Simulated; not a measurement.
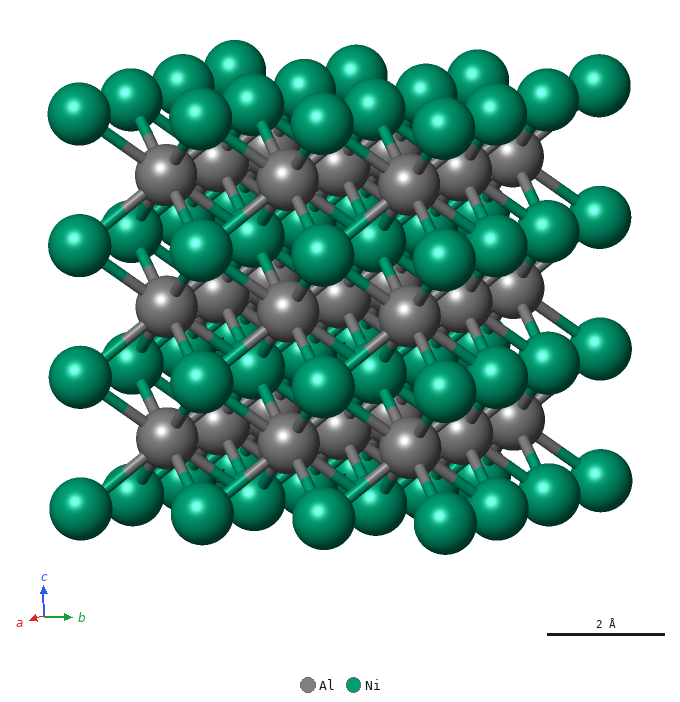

*The input geometry (ball-and-stick view of the reduced cell, repeated 3 × 3 × 3, seen slightly off an axis).*

Near neighbours in the crystal (not all of them lie inside the picture): Al has 8 Ni at 1.97 to 1.99 Å; Ni has 8 Al at 1.97 to 1.99 Å.

# Run report: AlNi, single-point calculation

- system: AlNi (2 atoms in the cell)
- method: DFT, r2SCAN, plane waves, PAW, no spin polarisation

The structure derives from a Materials Project entry. Some settings of this run were made unusual or wrong on purpose.

**Input file**
```yaml
crystal:
  lattice:
    - [3.20524174, 3.9e-07, -0.00206931]
    - [-1.60262053, 2.77582096, 0.00206931]
    - [-1.60348552, 0.9257728, 1.33026351]
  atoms:
    - { symbol: Al, position: [0.5, 0.5, 0.5] }
    - { symbol: Ni, position: [0.0, 0.0, 0.0] }
basis:
  ecutwfc: 500
kpoints:
  mp_grid: { grid: [9, 9, 20] }
hamiltonian:
  xc: r2scan
scf:
  occupations: { method: gaussian, width: 0.1 }
  max_iter: 80
output:
  forces: true
  eigenvalues: true
  stress: true
```

Machine: 8 threads of Intel Xeon @ 2.70GHz, 189 GiB of memory available, shared host.

Launch command:
```bash
dft run input.yaml --threads 8 --pin off --max-ram 20480MiB --backend cpu --events-out ev --progress --plain --runs-dir out
```

**Output**
```
Engine: dft, x86_64-unknown-linux-gnu
Pseudopotentials: kind: paw
Pseudopotential: Al, paw, valence charge 3, recommended cutoff 500 eV (meta_gga), Al.paw
Pseudopotential: Ni, paw, valence charge 18, recommended cutoff 500 eV (meta_gga), Ni.paw
Functional definition: r2SCAN
  parameter k0 = 0.174
  parameter k1 = 0.065
  parameter a1 = 4.9479
  exchange = r2scan_x(k0 = k0, k1 = k1, a1 = a1)
  correlation = r2scan_c
Crystal: 2 atoms, lattice volume = 11.823 Å³
Basis set: ecut = 500 eV, 305 PW (Γ), exchange–correlation on 96×96×72 points (64 copies of the dense FFT grid, shifted against one another)
Bands: 15, of which v1, the nominal top of the filled ones, is band 11 counted from 1 (10 counted from 0)
Symmetry: 4 space group operations
Space group: C2/m (ITA 12), of the structure as read, at distance tolerance 2.3e-5 Å
k-points: 455 of 1620
Non-local potential: Al, projectors of the file, l = 0: 2, l = 1: 2, l = 2: 1
Non-local potential: Ni, projectors of the file, l = 0: 3, l = 1: 2, l = 2: 3, l = 3: 1
PAW form: soft (Blöchl's): semilocal exchange-correlation on the pseudo side does not see the compensation charge
PAW frozen core: Al, regenerated for the run's functional (the file was generated under x = pbe(κ = 0.804, μ = 0.2195149727645171), c = pbe(β = 0.06672455060314922))
PAW frozen core: Ni, regenerated for the run's functional (the file was generated under x = pbe(κ = 0.804, μ = 0.2195149727645171), c = pbe(β = 0.06672455060314922))
PAW one-centre angular grid: Al, 302 points (default); XC on 160 Gauss nodes
PAW one-centre angular grid: Ni, 590 points (default); XC on 160 Gauss nodes
Initial density: superposition of atomic densities (neutral atoms: chi_scale 0, normalization atom), corrected by the library's trained network
Initial wavefunctions: pseudopotential atomic-orbital guess
Functional: x = r2scan, c = r2scan; τ floored in thin density (d = 2e-4 eV/Å³)
SCF iter   1: F=—  HF=-6376.548014 eV  |F-HF|=—  |Δ(HF+E_count)|=         —  Δρ=3.85e-2  dr2=3.14e-2  dr2_τ=3.73e-1  ethr=1.77e-3  ⟨swp⟩=6.2  Hψ=36652  notcnv=0
preconditioner: auto → none  [metal: Δε(μ)=0.015 eV  Ē_g=17.796 eV  σ=0.100 eV  W_gap=0.08  n_scr=6 (ndim 8)  ℏωp=38.9 eV  f_vac=0.021  D(μ)=0.34/eV (n_scr^D=0)  sad-step TF]
SCF iter   2: F=—  HF=-6376.747680 eV  |F-HF|=—  |Δ(HF+E_count)|=   2.00e-1  Δρ=2.80e-2  dr2=2.04e-2  dr2_τ=1.39e-3  ethr=1.49e-4  ⟨swp⟩=2.1  Hψ=15855  notcnv=0  defer=188
SCF iter   3: F=—  HF=-6376.772030 eV  |F-HF|=—  |Δ(HF+E_count)|=   2.43e-2  Δρ=3.04e-2  dr2=6.28e-2  dr2_τ=5.05e-4  ethr=9.70e-5  ⟨swp⟩=2.7  Hψ=13899  notcnv=0  defer=188
SCF iter   4: F=—  HF=-6376.756572 eV  |F-HF|=—  |Δ(HF+E_count)|=   1.55e-2  Δρ=3.77e-3  dr2=8.14e-4  dr2_τ=2.83e-5  ethr=9.70e-5  ⟨swp⟩=2.2  Hψ=12996  notcnv=0  defer=189
SCF iter   5: F=—  HF=-6376.756523 eV  |F-HF|=—  |Δ(HF+E_count)|=   4.88e-5  Δρ=1.37e-3  dr2=1.09e-4  dr2_τ=1.23e-6  ethr=3.88e-6  ⟨swp⟩=1.6  Hψ=9847  notcnv=0  defer=189
SCF iter   6: F=—  HF=-6376.756512 eV  |F-HF|=—  |Δ(HF+E_count)|=   1.10e-5  Δρ=2.31e-4  dr2=3.07e-6  dr2_τ=2.61e-8  ethr=5.20e-7  ⟨swp⟩=2.2  Hψ=9578  notcnv=0  defer=189
SCF iter   7: F=—  HF=-6376.756509 eV  |F-HF|=—  |Δ(HF+E_count)|=   3.63e-6  Δρ=3.89e-5  dr2=7.83e-8  dr2_τ=1.82e-9  ethr=4.76e-10  ⟨swp⟩=7.8  Hψ=42593  notcnv=0
SCF iter   8: F=-6376.756509 eV  HF=-6376.756509 eV  |F-HF|=1.01e-9  |Δ(HF+E_count)|=   2.75e-9  Δρ=5.52e-6  dr2=1.36e-9  dr2_τ=1.84e-11  ethr=3.73e-10  ⟨swp⟩=3.4  Hψ=26767  notcnv=0
SCF 1 converged in 8 iterations: F = -6376.756509 eV  dr2 = 1.36e-9
  greatest PAW one-centre occupation: 1.003 electrons in one spin orbital (limit 2), on the Ni atom at site 1 (counted from 0), in its partial waves of l = 1
SCF converged after 8 iterations
Free energy (F): -6376.756509 eV
Harris-Foulkes:  -6376.756509 eV  (|F-HF|=1.01e-9)
Internal energy: -6376.754789 eV  (E = F + TS)
E sigma→0 (E₀):  -6376.755649 eV
Entropy (-TS):   -0.001719 eV (-0.860 meV/atom)
Fermi energy:    31.199651 eV
--- Per-component energies (eV) ---
  E_band       = -71.389173
  E_kinetic    = 352.210478
  E_local      = -3398.745862  (includes V_loc(G=0)·N_el)
  E_nonlocal   = 664.615631
  E_hartree    = 1521.610333
  E_xc         = -131.608660
  E_vxc        = -172.206014  (∫ρ·V_xc dr)
  E_paw        = -2124.750767  (= ΣΔE_a)
  E_vpaw       = -572.567187  (= ΣTr[D̂ρ^β])
  E_aug_tail   = 0.000221  (compensation charges beyond the density's cutoff)
  E_vtau       = 12.085558  (kinetic-family band-sum trace: ∫τ·v_τ [+ j·A + Jᵃ·Aᵃ] dr)
  E_ewald      = -3259.725988
  E_core_change = -0.360177  (= ΣΔE_core)
  E_smearing   = -0.001719  (= −TS)
  E_closure    = 0.000000  (closes the sum)
  Σ components = -6376.756509   (vs F -6376.756509, Δ=0.00e0)
--- Forces (eV/Å), atoms counted from 1 ---
  atom   1  Al     0.00000000    -0.00000000     0.00000000
  atom   2  Ni     0.00000000    -0.00000000     0.00000000
  max |Σ_I F_I| component: 1.26e-29 eV/Å
--- Stress (GPa, compression-positive) ---
      520.739198       0.140888       1.207495
        0.140888     520.901881      -0.697147
        1.207495      -0.697147     498.564751
  P = ⅓ Tr σ = 513.4019 GPa (5134.019 kbar)
--- Band table (eV; the first three rows and the last of 455) ---
  k-point 0: bands = ["-78.7840", "-37.6811", "-37.6763", "-37.6424", "13.0113", "21.7357", "21.7419", "26.8319", "26.8355", "26.9364", "41.1966", "41.2910", "41.3166", "41.8711", "41.8793"]
  k-point 1: bands = ["-78.7818", "-37.6883", "-37.6835", "-37.6520", "13.2484", "21.8210", "21.8268", "26.7357", "26.7394", "26.8351", "39.6431", "39.6644", "41.1152", "43.7267", "43.7515"]
  k-point 2: bands = ["-78.7757", "-37.7093", "-37.7047", "-37.6787", "13.9451", "22.0687", "22.0737", "26.4437", "26.4477", "26.5385", "38.0468", "38.0637", "40.9165", "45.9134", "45.9422"]
  k-point 454: bands = ["-78.7334", "-37.9579", "-37.9475", "-37.6287", "19.8287", "21.8640", "24.6611", "24.8556", "25.6485", "25.7078", "29.8958", "35.7939", "38.9116", "48.7957", "51.9553"]
```

**What the run reported**

```tsv
quantity	value
outcome	converged
space group (tolerance 0.01 Å)	R-3m (166)
electrons treated	21
free energy	−6376.7565 eV
Fermi energy	31.200 eV
gap on the k-point mesh	none (metallic)
pressure	513.40 GPa
largest force (length of the vector)	under 0.001 eV/Å
wall time	3.5 s (CPU time 21 s)
peak memory	0.49 GiB
```

**Diagnosis**

The input was spoiled on purpose: a lattice far too small (`crystal.lattice`). The atoms are squeezed together and the pressure is enormous. The run converged all the same; its numbers are those of the faulty input and shouldn't be used.
